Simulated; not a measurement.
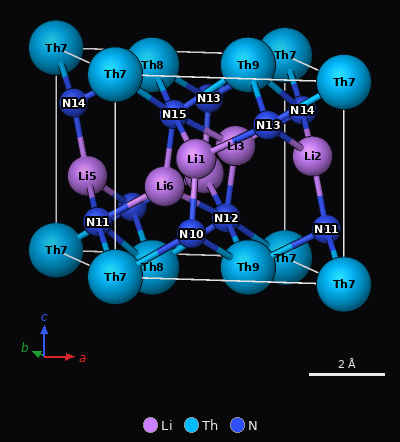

**Figure 1.** The structure as given in the input (ball-and-stick view of the cell of the calculation, seen slightly off an axis; atoms are numbered from 1 in the order of the input).

# Field-gradient calculation of Li2ThN2

System: Li2ThN2 (P-3, 15 atoms in the cell).
Method: DFT, PBE, plane-wave PAW, default files, scalar-relativistic, no spin polarisation.

It belongs to a series of runs on one base structure; here: z stretched by -1 %. Figures and captions count atoms from 1; the log counts them from 0 in places.

### Input file
```yaml
crystal:
  lattice:
    - [6.397999769, 0.0, 0.0]
    - [-3.1989998845, 5.5408303334, 0.0]
    - [0.0, 0.0, 5.49153]
  atoms:
    - { symbol: Li, position: [0.3677242772, 0.0570237601, 0.5898772498] }
    - { symbol: Li, position: [0.9429762399, 0.3107005171, 0.5898772498] }
    - { symbol: Li, position: [0.6892994829, 0.6322757228, 0.5898772498] }
    - { symbol: Li, position: [0.6322757228, 0.9429762399, 0.4101227502] }
    - { symbol: Li, position: [0.0570237601, 0.6892994829, 0.4101227502] }
    - { symbol: Li, position: [0.3107005171, 0.3677242772, 0.4101227502] }
    - { symbol: Th, position: [0.0, 0.0, 0.0] }
    - { symbol: Th, position: [0.3333333333, 0.6666666667, -0.028165362] }
    - { symbol: Th, position: [0.6666666667, 0.3333333333, 1.028165362] }
    - { symbol: "N", position: [0.3302015797, -0.0115734089, 0.2275135305] }
    - { symbol: "N", position: [1.0115734089, 0.3417749886, 0.2275135305] }
    - { symbol: "N", position: [0.6582250114, 0.6697984203, 0.2275135305] }
    - { symbol: "N", position: [0.6697984203, 1.0115734089, 0.7724864695] }
    - { symbol: "N", position: [-0.0115734089, 0.6582250114, 0.7724864695] }
    - { symbol: "N", position: [0.3417749886, 0.3302015797, 0.7724864695] }
kpoints:
  mp_grid: { grid: [4, 4, 4] }
scf:
  occupations: { method: fermi_dirac, width: 0.02 }
hamiltonian:
  xc: pbe
  pseudopotentials: { kind: paw }
output:
  forces: true
  stress: true
  populations: true
  efg:
    quadrupole_moments_barn: { Li: -0.0401, "N": 0.02044 }
    contact_densities: true
```

Hardware: 1 thread of an x86-64 CPU, shared host.

Run as:
```bash
dft run input.yaml --threads 1 --pin off --max-ram 3072MiB --backend cpu --events-out ev --progress --plain --runs-dir out
```

### The program's output
```
Th: projections on atomic orbitals take those of the free atom [Xe 4f14 5d10] 5f0 6s2 6p6 6d2 7s2, of charge +0.00 (hamiltonian.pseudopotentials.projection_atoms); the dataset's partial waves leave at most 9.8e-5 of an orbital's norm unspanned inside its sphere
Th: output.efg is read without spin–orbit coupling, which moves field gradients at and beside such atoms by some per cent and up to a factor of two; PAW files take it under magnetization.noncollinear and magnetization.spin_orbit
Engine: dft, x86_64-unknown-linux-gnu
Pseudopotentials: kind: paw
Pseudopotential: Li, paw, valence charge 3, recommended cutoff 420 eV (normal), Li.paw
Pseudopotential: Th, paw, valence charge 12, recommended cutoff 420 eV (normal), Th.paw
Pseudopotential: N, paw, valence charge 5, recommended cutoff 420 eV (normal), N.paw
Functional definition: PBE
  parameter kappa = 0.804
  parameter beta = 0.06672455060314922
  exchange = pbe_x(kappa = kappa, mu = beta*pi^2/3)
  correlation = pbe_c(beta = beta)
Crystal: 15 atoms, lattice volume = 194.676 Å³
Basis set: ecut = 420 eV, 3823 PW (Γ), exchange–correlation on 90×90×80 points (8 copies of the dense FFT grid, shifted against one another)
Bands: 57, of which v1, the nominal top of the filled ones, is band 42 counted from 1 (41 counted from 0)
Symmetry: 6 space group operations
Space group: P-3 (ITA 147), of the structure as read, at distance tolerance 5.8e-5 Å
k-points: 14 of 64
Non-local potential: Li, projectors of the file, l = 0: 3, l = 1: 2, l = 2: 1
Non-local potential: Th, projectors of the file, l = 0: 3, l = 1: 2, l = 2: 2, l = 3: 3
Non-local potential: N, projectors of the file, l = 0: 2, l = 1: 2, l = 2: 1
PAW form: soft (Blöchl's): semilocal exchange-correlation on the pseudo side does not see the compensation charge
PAW one-centre angular grid: Li, 110 points (default); XC on 64 Gauss nodes
PAW one-centre angular grid: Th, 590 points (default); XC on 64 Gauss nodes
PAW one-centre angular grid: N, 110 points (default); XC on 64 Gauss nodes
Initial density: superposition of atomic densities (neutral atoms: chi_scale 0, normalization atom), corrected by the library's trained network
Initial wavefunctions: pseudopotential atomic-orbital guess
Functional: x = pbe(κ = 0.804, μ = 0.2195149727645171), c = pbe(β = 0.06672455060314922)
SCF iter   1: F=—  HF=-43249.022143 eV  |F-HF|=—  |Δ(HF+E_count)|=         —  Δρ=2.19e-3  dr2=8.38e-3  ethr=1.77e-3  ⟨swp⟩=8.9  Hψ=3474  notcnv=0  defer=11
preconditioner: auto → Resta (q_TF=auto, 2.372 Å⁻¹)  ε∞=4.8  [insulator: Δε(μ)=2.203 eV  Ē_g=11.131 eV  σ=0.020 eV  W_gap=1.00  n_scr=46 (ndim 8)  ℏωp=21.6 eV  f_vac=0.000  D(μ)=0.00/eV (n_scr^D=0)  ε∞_Penn≈4.8]
SCF iter   2: F=—  HF=-43249.017862 eV  |F-HF|=—  |Δ(HF+E_count)|=   4.28e-3  Δρ=1.16e-3  dr2=2.57e-3  ethr=9.97e-6  ⟨swp⟩=2.5  Hψ=1408  notcnv=0  defer=127
SCF iter   3: F=—  HF=-43249.018721 eV  |F-HF|=—  |Δ(HF+E_count)|=   8.59e-4  Δρ=5.15e-4  dr2=6.41e-4  ethr=3.06e-6  ⟨swp⟩=2.1  Hψ=1015  notcnv=0  defer=127
SCF iter   4: F=—  HF=-43249.018647 eV  |F-HF|=—  |Δ(HF+E_count)|=   7.33e-5  Δρ=1.45e-4  dr2=3.67e-5  ethr=7.63e-7  ⟨swp⟩=2.0  Hψ=1002  notcnv=0  defer=127
SCF iter   5: F=—  HF=-43249.018773 eV  |F-HF|=—  |Δ(HF+E_count)|=   1.26e-4  Δρ=5.18e-5  dr2=7.08e-6  ethr=4.37e-8  ⟨swp⟩=2.0  Hψ=1035  notcnv=0  defer=127
SCF iter   6: F=—  HF=-43249.018774 eV  |F-HF|=—  |Δ(HF+E_count)|=   1.68e-6  Δρ=1.37e-5  dr2=7.49e-7  ethr=8.42e-9  ⟨swp⟩=2.0  Hψ=920  notcnv=0  defer=127
SCF iter   7: F=-43249.018774 eV  HF=-43249.018774 eV  |F-HF|=4.31e-9  |Δ(HF+E_count)|=   9.04e-8  Δρ=3.17e-6  dr2=4.00e-8  ethr=1.19e-10  ⟨swp⟩=10.9  Hψ=3992  notcnv=0
SCF 1 converged in 7 iterations: F = -43249.018774 eV  dr2 = 4.00e-8
  greatest PAW one-centre occupation: 1.000 electrons in one spin orbital (limit 2), on the Li atom at site 5 (counted from 0), in its partial waves of l = 0
```

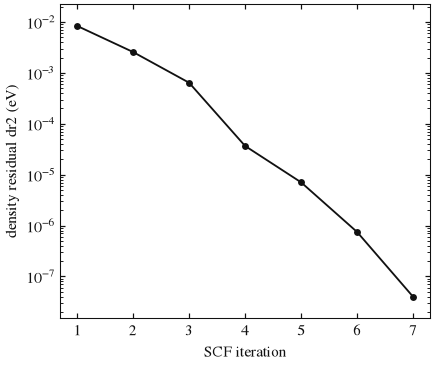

**Figure 2.** Convergence of the self-consistent field: density residual dr2 against the SCF iteration. The residual falls at every step.

```
SCF converged after 7 iterations
Free energy (F): -43249.018774 eV
Harris-Foulkes:  -43249.018774 eV  (|F-HF|=4.31e-9)
Internal energy: -43249.018774 eV  (E = F + TS)
E sigma→0 (E₀):  -43249.018774 eV
Fermi energy:    10.631481 eV
--- Per-component energies (eV) ---
  E_band       = -435.871029
  E_kinetic    = 1599.675086
  E_local      = -2972.640760  (includes V_loc(G=0)·N_el)
  E_nonlocal   = 552.771820
  E_hartree    = 898.061081
  E_xc         = -1599.934852
  E_vxc        = -1084.394022  (∫ρ·V_xc dr)
  E_paw        = -37033.472724  (= ΣΔE_a)
  E_vpaw       = -327.404141  (= ΣTr[D̂ρ^β])
  E_aug_tail   = 0.000688  (compensation charges beyond the density's cutoff)
  E_ewald      = -4693.479113
  E_smearing   = -0.000000  (= −TS)
  E_closure    = -0.000000  (closes the sum)
  Σ components = -43249.018774   (vs F -43249.018774, Δ=0.00e0)
--- Forces (eV/Å), atoms counted from 1 ---
  atom   1  Li    -0.00406943    -0.01565360    -0.01871151
  atom   2  Li     0.01559113     0.00430257    -0.01871151
  atom   3  Li    -0.01152170     0.01135103    -0.01871151
  atom   4  Li     0.00406943     0.01565360     0.01871151
  atom   5  Li    -0.01559113    -0.00430257     0.01871151
  atom   6  Li     0.01152170    -0.01135103     0.01871151
  atom   7  Th     0.00000000    -0.00000000     0.00000000
  atom   8  Th     0.00000000     0.00000000    -0.03109251
  atom   9  Th    -0.00000000    -0.00000000     0.03109251
  atom  10  N      0.01761087    -0.01195649     0.03049406
  atom  11  N      0.00154919     0.02122971     0.03049406
  atom  12  N     -0.01916006    -0.00927322     0.03049406
  atom  13  N     -0.01761087     0.01195649    -0.03049406
  atom  14  N     -0.00154919    -0.02122971    -0.03049406
  atom  15  N      0.01916006     0.00927322    -0.03049406
  max |Σ_I F_I| component: 1.39e-17 eV/Å
--- Stress (GPa, compression-positive) ---
        1.489267      -0.000000      -0.000000
        0.000000       1.489267       0.000000
       -0.000000      -0.000000       1.136131
  P = ⅓ Tr σ = 1.3716 GPa (13.716 kbar)
--- PAW observables at the nuclei: V_zz in 10²¹ V/m², potentials from the cell's mean, atoms counted from 1 ---
  atom   1  Li V_zz =    +0.249842   η = 0.9856   by run symmetry: allowed   C_q = -0.2423 MHz
            electrostatic potential = -174.713185 V   contact ρ = 94.682516 e/Å³
  atom   2  Li V_zz =    +0.249842   η = 0.9856   by run symmetry: allowed   C_q = -0.2423 MHz
            electrostatic potential = -174.713185 V   contact ρ = 94.682516 e/Å³
  atom   3  Li V_zz =    +0.249842   η = 0.9856   by run symmetry: allowed   C_q = -0.2423 MHz
            electrostatic potential = -174.713185 V   contact ρ = 94.682514 e/Å³
  atom   4  Li V_zz =    +0.249842   η = 0.9856   by run symmetry: allowed   C_q = -0.2423 MHz
            electrostatic potential = -174.713185 V   contact ρ = 94.682516 e/Å³
  atom   5  Li V_zz =    +0.249842   η = 0.9856   by run symmetry: allowed   C_q = -0.2423 MHz
            electrostatic potential = -174.713185 V   contact ρ = 94.682516 e/Å³
  atom   6  Li V_zz =    +0.249842   η = 0.9856   by run symmetry: allowed   C_q = -0.2423 MHz
            electrostatic potential = -174.713185 V   contact ρ = 94.682514 e/Å³
  atom   7  Th V_zz =   +35.100616   η = 0.0000   by run symmetry: allowed
            electrostatic potential = -20415.948498 V   contact ρ = 31074702.973604 e/Å³
  atom   8  Th V_zz =   +37.428581   η = 0.0000   by run symmetry: allowed
            electrostatic potential = -20416.189782 V   contact ρ = 31074709.689006 e/Å³
  atom   9  Th V_zz =   +37.428581   η = 0.0000   by run symmetry: allowed
            electrostatic potential = -20416.189782 V   contact ρ = 31074709.689006 e/Å³
  atom  10  N  V_zz =    -1.109425   η = 0.4788   by run symmetry: allowed   C_q = -0.5483 MHz
            electrostatic potential = -519.438915 V   contact ρ = 1416.134958 e/Å³
  atom  11  N  V_zz =    -1.109425   η = 0.4788   by run symmetry: allowed   C_q = -0.5483 MHz
            electrostatic potential = -519.438915 V   contact ρ = 1416.134958 e/Å³
  atom  12  N  V_zz =    -1.109425   η = 0.4788   by run symmetry: allowed   C_q = -0.5483 MHz
            electrostatic potential = -519.438915 V   contact ρ = 1416.134958 e/Å³
  atom  13  N  V_zz =    -1.109425   η = 0.4788   by run symmetry: allowed   C_q = -0.5483 MHz
            electrostatic potential = -519.438915 V   contact ρ = 1416.134958 e/Å³
  atom  14  N  V_zz =    -1.109425   η = 0.4788   by run symmetry: allowed   C_q = -0.5483 MHz
            electrostatic potential = -519.438915 V   contact ρ = 1416.134958 e/Å³
  atom  15  N  V_zz =    -1.109425   η = 0.4788   by run symmetry: allowed   C_q = -0.5483 MHz
            electrostatic potential = -519.438915 V   contact ρ = 1416.134958 e/Å³
--- Band table (eV; the first three rows and the last of 14) ---
  k-point 0: bands = ["-35.0358", "-34.9765", "-34.9765", "-34.9712", "-34.9712", "-34.9198", "-27.8614", "-27.6852", "-27.6230", "-7.0741", "-7.0741", "-7.0371", "-7.0371", "-7.0122", "-6.0086", "-5.9716", "-5.2968", "-5.2968", "-2.8857", "-1.5202", "-1.5202", "-1.4680", "-1.4680", "-0.7693", "6.0073", "6.7600", "6.7906", "7.1840", "7.1840", "7.4046", "7.4046", "7.4690", "7.4690", "8.4520", "8.4718", "8.4718", "8.4862", "8.4862", "8.8959", "8.8959", "9.4404", "9.5406", "11.8666", "11.9920", "12.5737", "12.9327", "13.1461", "13.1461", "13.1811", "13.1811", "13.9618", "13.9618", "14.1024", "14.1024", "14.2123", "14.2329", "14.2329"]
  k-point 1: bands = ["-35.0357", "-34.9765", "-34.9765", "-34.9712", "-34.9712", "-34.9198", "-27.8614", "-27.6852", "-27.6229", "-7.0745", "-7.0745", "-7.0367", "-7.0367", "-7.0263", "-6.0216", "-5.9845", "-5.2963", "-5.2963", "-2.8409", "-1.5350", "-1.5350", "-1.4651", "-1.4651", "-0.8079", "6.2701", "7.1148", "7.1495", "7.2468", "7.2468", "7.5182", "7.5182", "7.5902", "7.5902", "8.0174", "8.3606", "8.3606", "8.4115", "8.4115", "8.8165", "8.8165", "9.1808", "9.1913", "12.0517", "12.2574", "12.6048", "13.1243", "13.1243", "13.1501", "13.1501", "13.2860", "13.8530", "13.8530", "13.8851", "13.9248", "14.0205", "14.0205", "14.2377"]
  k-point 2: bands = ["-35.0356", "-34.9765", "-34.9765", "-34.9712", "-34.9712", "-34.9199", "-27.8614", "-27.6851", "-27.6229", "-7.0750", "-7.0750", "-7.0402", "-7.0364", "-7.0364", "-6.0346", "-5.9974", "-5.2959", "-5.2959", "-2.7946", "-1.5478", "-1.5478", "-1.4641", "-1.4641", "-0.8483", "6.8773", "7.2451", "7.3002", "7.3002", "7.6333", "7.7101", "7.7177", "7.7177", "7.7370", "7.7370", "8.1768", "8.1768", "8.2998", "8.2998", "8.6299", "8.7500", "8.7500", "8.7745", "12.4677", "12.5406", "12.8542", "13.0786", "13.0786", "13.1336", "13.1336", "13.1357", "13.2479", "13.7215", "13.7215", "13.9739", "13.9739", "14.0366", "14.2403"]
  k-point 13: bands = ["-35.0194", "-35.0030", "-35.0010", "-34.9477", "-34.9470", "-34.9328", "-27.8354", "-27.6816", "-27.6540", "-7.4494", "-7.4335", "-6.8542", "-6.5665", "-6.2874", "-6.2375", "-5.7892", "-5.7760", "-5.5136", "-2.3656", "-2.3597", "-1.9860", "-1.1727", "-0.8062", "-0.7917", "6.4307", "6.4680", "6.5327", "6.9685", "7.0536", "7.2143", "7.4462", "7.5336", "7.5774", "8.1176", "8.5847", "8.6298", "8.8250", "8.8746", "8.9679", "9.0207", "9.2281", "9.3218", "12.2496", "12.5057", "12.5387", "12.6985", "12.7688", "13.2009", "13.4926", "13.6257", "13.6297", "13.7529", "13.8111", "13.9202", "14.1486", "14.1759", "14.2222"]
--- Löwdin populations: 15 sites ---
  site symbol       q [e]
     0     Li      2.3275
     1     Li      2.3275
     2     Li      2.3275
     3     Li      2.3275
     4     Li      2.3275
     5     Li      2.3275
     6     Th     11.3603
     7     Th     11.4372
     8     Th     11.4372
     9      N      5.8681
    10      N      5.8681
    11      N      5.8681
    12      N      5.8681
    13      N      5.8681
    14      N      5.8681
  spilling = 0.007047 (of n_electrons = 84.000000)
```

### File populations.tsv
```
# site	symbol	l	j	q
# orbitals = lowdin
# n_electrons = 84.000000
# spilling = 0.007047
# projection_atom_Th: [Xe 4f14 5d10] 5f0 6s2 6p6 6d2 7s2
0	Li	0_1S	-	1.932873
0	Li	0_2S	-	0.394583
1	Li	0_1S	-	1.932873
1	Li	0_2S	-	0.394583
2	Li	0_1S	-	1.932873
2	Li	0_2S	-	0.394583
3	Li	0_1S	-	1.932873
3	Li	0_2S	-	0.394583
4	Li	0_1S	-	1.932873
4	Li	0_2S	-	0.394583
5	Li	0_1S	-	1.932873
5	Li	0_2S	-	0.394583
6	Th	0_6S	-	1.881696
6	Th	0_7S	-	0.460259
6	Th	1_6P	-	5.922314
6	Th	2_6D	-	2.368842
6	Th	3_5F	-	0.727165
7	Th	0_6S	-	1.877768
7	Th	0_7S	-	0.465830
7	Th	1_6P	-	5.919022
7	Th	2_6D	-	2.429348
7	Th	3_5F	-	0.745234
8	Th	0_6S	-	1.877768
8	Th	0_7S	-	0.465830
8	Th	1_6P	-	5.919022
8	Th	2_6D	-	2.429348
8	Th	3_5F	-	0.745234
9	N	0_2S	-	1.560265
9	N	1_2P	-	4.307843
10	N	0_2S	-	1.560265
10	N	1_2P	-	4.307843
11	N	0_2S	-	1.560265
11	N	1_2P	-	4.307843
12	N	0_2S	-	1.560265
12	N	1_2P	-	4.307843
13	N	0_2S	-	1.560265
13	N	1_2P	-	4.307843
14	N	0_2S	-	1.560265
14	N	1_2P	-	4.307843
```

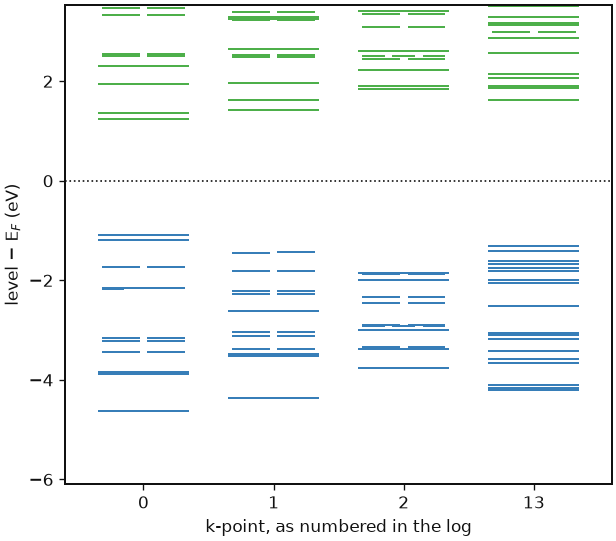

**Figure 3.** Kohn–Sham levels near the Fermi level (dotted) at the few k-points that the log prints; levels within 0.02 eV of each other stand side by side. Among these points the highest filled and lowest empty levels are 2.33 eV apart; the gap on the full mesh, 2.22 eV, has an edge at a point that isn't printed.

### Results in brief

```csv
quantity,value
outcome,converged
space group (tolerance 0.01 Å),P-3 (147)
electrons treated,84
free energy,−43249.0188 eV
Fermi energy,10.631 eV
gap on the k-point mesh,2.22 eV
pressure,1.37 GPa
field gradient V_zz (10²¹ V/m²),"Li 0.25, Li 0.25, Li 0.25, Li 0.25, Li 0.25, Li 0.25, Th 35.10, Th 37.43 (the first 8 of 15 sites)"
largest force (length of the vector),0.037 eV/Å
wall time,13 s
peak memory,0.65 GiB
```

### Remarks

Warnings of the run: the field gradients leave out spin–orbit coupling. Spin–orbit coupling is left out, which matters for Th.
